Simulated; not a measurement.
# SiO2 (Stishovite, P4_2/mnm): from the cell to its phonons, part 3 of 3

Task: relax SiO2 (Stishovite, P4_2/mnm), then find its harmonic phonons.

DFT LDA, scalar-relativistic, plane waves, PAW; PAW set soft_1.

So far. Step 3 (Tight relaxation): The largest force component left is 0.074 meV/Å and the pressure is -0.003 GPa, within the tolerances set. The cell now holds 7.66 Å³/atom. Step 4 (Modes at Γ): Before it was imposed, the acoustic sum rule was missed by 2.8e-5 eV/Å². Small misses are needed for a sound result but don't prove that mesh and cutoff are converged. The lowest optical mode is real, 218 cm⁻¹. The relaxed cell has a = 4.155, c = 2.661 Å (conventional setting).

## 5. Phonons on a q mesh (continued)

Interpolated from a 2×2×4 q mesh, rough between the solved points, with the LO-TO term (at Γ the limit along the path; where Γ stands inside the path, tables give the limit on arrival). The phonon branches at the labelled points (cm⁻¹):

| point | branch 1 | branch 2 | branch 3 | branch 4 | branch 15 | branch 16 | branch 17 | branch 18 |
| --- | --- | --- | --- | --- | --- | --- | --- | --- |
| Γ | 0 | 0 | 0 | 218 | 758 | 823 | 947 | 1038 |
| X | 272 | 272 | 277 | 277 | 807 | 807 | 995 | 995 |
| M | 242 | 242 | 303 | 303 | 873 | 873 | 910 | 910 |
| Γ | 0 | 0 | 0 | 218 | 758 | 823 | 947 | 1038 |
| Z | 401 | 401 | 410 | 410 | 826 | 826 | 888 | 888 |
| R | 349 | 349 | 378 | 378 | 820 | 820 | 879 | 879 |
| A | 299 | 299 | 429 | 429 | 760 | 760 | 908 | 908 |
| Z | 401 | 401 | 410 | 410 | 826 | 826 | 888 | 888 |
| jump to X | 272 | 272 | 277 | 277 | 807 | 807 | 995 | 995 |
| R | 349 | 349 | 378 | 378 | 820 | 820 | 879 | 879 |
| jump to M | 242 | 242 | 303 | 303 | 873 | 873 | 910 | 910 |
| A | 299 | 299 | 429 | 429 | 760 | 760 | 908 | 908 |

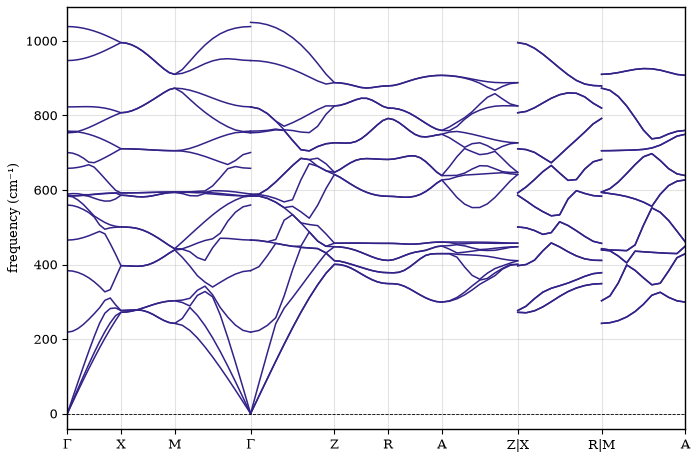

Phonon branches along the path.

The phonon density of states has structure finer than the step of the table below, so its rows give means over 50 cm⁻¹, whole bins alone (the curve runs from 5 to 1055 cm⁻¹). Peaks (cm⁻¹: height): 345.0: 0.0346, 435.0: 0.0501, 585.0: 0.0372, 695.0: 0.0347, 825.0: 0.0343, 925.0: 0.0226.

Tetrahedra on a 16×16×24 mesh, mean over bins of 10 cm-1. Interpolated from a 2×2×4 q mesh, rough between the solved points. Phonon density of states against wavenumber; means over each step:

| wavenumber (cm⁻¹) | phonon density of states (1/cm⁻¹/cell) |
| --- | --- |
| 50 | 2.3e-4 |
| 100 | 9.9e-4 |
| 150 | 0.00238 |
| 200 | 0.00482 |
| 250 | 0.0109 |
| 300 | 0.0207 |
| 350 | 0.0298 |
| 400 | 0.0192 |
| 450 | 0.0418 |
| 500 | 0.0252 |
| 550 | 0.0233 |
| 600 | 0.0274 |
| 650 | 0.0259 |
| 700 | 0.0317 |
| 750 | 0.0196 |
| 800 | 0.0202 |
| 850 | 0.0167 |
| 900 | 0.0167 |
| 950 | 0.0159 |
| 1000 | 0.00583 |

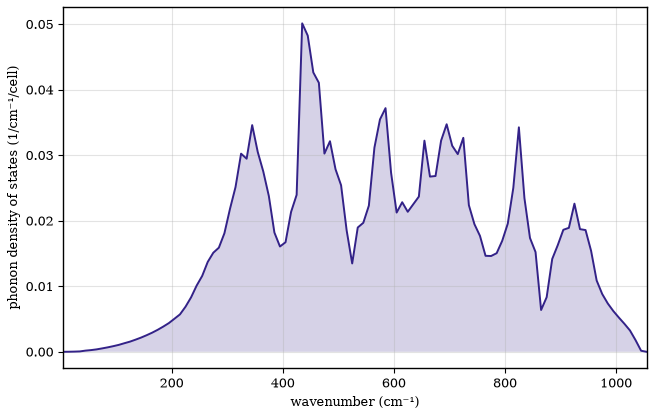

Phonon density of states, plotted against wavenumber.

The partial phonon density of states has structure finer than the step of the table below, so its rows give means over 50 cm⁻¹, whole bins alone (the curve runs from -10 to 1090 cm⁻¹). Peaks (cm⁻¹: height): O 342.7: 0.0185, 439.6: 0.0342, 584.8: 0.0242, 709.3: 0.0234, 826.9: 0.0203, 923.7: 0.0178; Si 363.5: 0.0149, 460.3: 0.0152, 571.0: 0.0123, 695.5: 0.0098, 826.9: 0.00877, 951.4: 0.00326.

Phonopy on the run's constants, 13x13x21 mesh, Gaussian sigma 7.9 cm-1. Interpolated from a 2×2×4 q mesh, rough between the solved points. Partial phonon density of states against wavenumber; means over each step; values in 1/cm⁻¹/cell:

| wavenumber (cm⁻¹) | O | Si |
| --- | --- | --- |
| 50 | 1.4e-4 | 1.2e-4 |
| 100 | 5.2e-4 | 4.7e-4 |
| 150 | 0.00125 | 0.00116 |
| 200 | 0.00250 | 0.00246 |
| 250 | 0.00570 | 0.00510 |
| 300 | 0.0114 | 0.00928 |
| 350 | 0.0152 | 0.0142 |
| 400 | 0.00968 | 0.0105 |
| 450 | 0.0276 | 0.0134 |
| 500 | 0.0150 | 0.0102 |
| 550 | 0.0141 | 0.00951 |
| 600 | 0.0208 | 0.00662 |
| 650 | 0.0200 | 0.00577 |
| 700 | 0.0228 | 0.00853 |
| 750 | 0.0154 | 0.00462 |
| 800 | 0.0140 | 0.00593 |
| 850 | 0.0127 | 0.00446 |
| 900 | 0.0146 | 0.00192 |
| 950 | 0.0125 | 0.00311 |
| 1000 | 0.00363 | 0.00224 |
| 1050 | 4.5e-4 | 3.8e-4 |

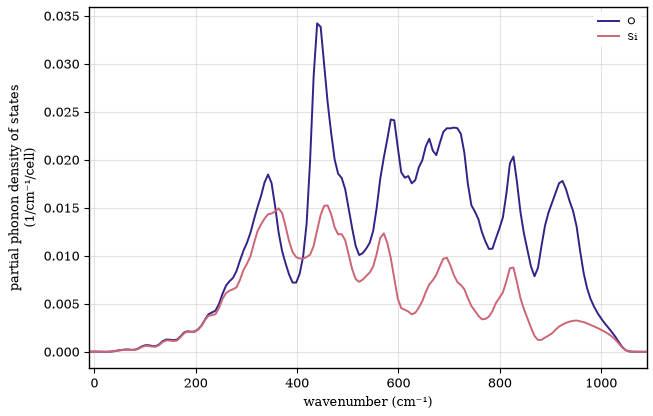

Partial phonon density of states against wavenumber.

Harmonic thermodynamic functions per atom, from the density of states. Interpolated from a 2×2×4 q mesh, rough between the solved points. Thermodynamic functions, by row:

| T (K) | F_vib (meV/atom) | S (J/mol-atom/K) | C_V (J/mol-atom/K) |
| --- | --- | --- | --- |
| 0 | 108.4 | 0 | 0 |
| 50 | 108.4 | 0.054 | 0.185 |
| 100 | 108.3 | 0.577 | 1.839 |
| 200 | 106.2 | 3.755 | 8.277 |
| 300 | 100 | 8.226 | 13.8 |
| 400 | 89.16 | 12.72 | 17.36 |
| 500 | 73.79 | 16.86 | 19.58 |
| 600 | 54.37 | 20.56 | 20.99 |
| 700 | 31.31 | 23.87 | 21.93 |
| 800 | 5.01 | 26.84 | 22.58 |
| 900 | -24.23 | 29.53 | 23.04 |
| 1000 | -56.12 | 31.98 | 23.38 |

Harmonic mean-square displacement, third of the trace. Interpolated from a 2×2×4 q mesh, rough between the solved points. Mean square displacements, by row:

| T (K) | Si1 U_eq (Å²) | Si2 U_eq (Å²) | O3 U_eq (Å²) | O4 U_eq (Å²) | O5 U_eq (Å²) | O6 U_eq (Å²) |
| --- | --- | --- | --- | --- | --- | --- |
| 0 | 0.00135 | 0.00135 | 0.00201 | 0.00201 | 0.00201 | 0.00201 |
| 100 | 0.00142 | 0.00142 | 0.00207 | 0.00207 | 0.00207 | 0.00207 |
| 300 | 0.00206 | 0.00206 | 0.00277 | 0.00277 | 0.00277 | 0.00277 |
| 600 | 0.00348 | 0.00348 | 0.00447 | 0.00447 | 0.00447 | 0.00447 |

Symmetry leaves 9 wavevectors to solve. The lowest mode among them, the acoustic zeros apart, lies at Γ and is real, 218 cm⁻¹.

## 6. Results

```json
{"space group after relaxation (within 0.01 Å)": "P4_2/mnm", "volume per atom": "7.66 Å³", "gap on the k-mesh": "5.82 eV", "highest optical mode at the zone centre (no LO-TO term)": "947 cm⁻¹", "lowest optical zone-centre mode": "218 cm⁻¹", "lowest mode on the q mesh (acoustic modes at Γ apart)": "218 cm⁻¹", "highest frequency on the path or at a solved wavevector": "1050 cm⁻¹", "zero-point energy per atom": "108 meV", "heat capacity at 300 K": "13.8 J/(mol atoms K)", "vibrational entropy at 300 K": "8.23 J/(mol atoms K)", "Debye temperature (second moment)": "1150 K", "imaginary modes on the 2×2×4 q mesh": "none"}
```

What this shows: The structure is a minimum as far as tested: no mode is imaginary at the 9 irreducible wavevectors of the 2×2×4 mesh, and the softest away from the acoustic zeros lies at 218 cm⁻¹. Without the field, the optical modes at Γ span 218 to 947 cm⁻¹. The highest mode in this list at Γ, 947.2 cm⁻¹, is mostly motion of O (100 % of the kinetic energy). The q mesh stands for a supercell only 8.3 Å across, so branches between the solved wavevectors are rough. The program warns that the interpolation holds no quadrupole term, so branches close to Γ can be off in this crystal. The PAW files were made for PBE and serve the other functionals too. These are harmonic frequencies at zero temperature: anharmonic shifts, linewidths and thermal expansion are left out.

Measured cost of this study's runs, whether or not they are used above (LDA, SiO2, 6 atoms, k-mesh 6×6×8, cutoff 420 eV), all on 4 threads of Arm Neoverse V2, shared host:

| run | q-mesh | runs | wall time |
| --- | --- | --- | --- |
| cell relaxation | – | 2 | 1.6 to 5.5 s each |
| DFPT phonons | – | 1 | 9.7 s |
| DFPT phonons | 2×2×4 | 1 | 1.7 min |

[Logs are printed without paths, hosts, clocks, repeated set-up lines and the standing remarks that a program may print on its own settings, such as how far it seeks lower states.]

[Hosts, paths, dates, database ids (printed as entryN), source tags and the programs' standing remarks are cut or masked in the printed files.]
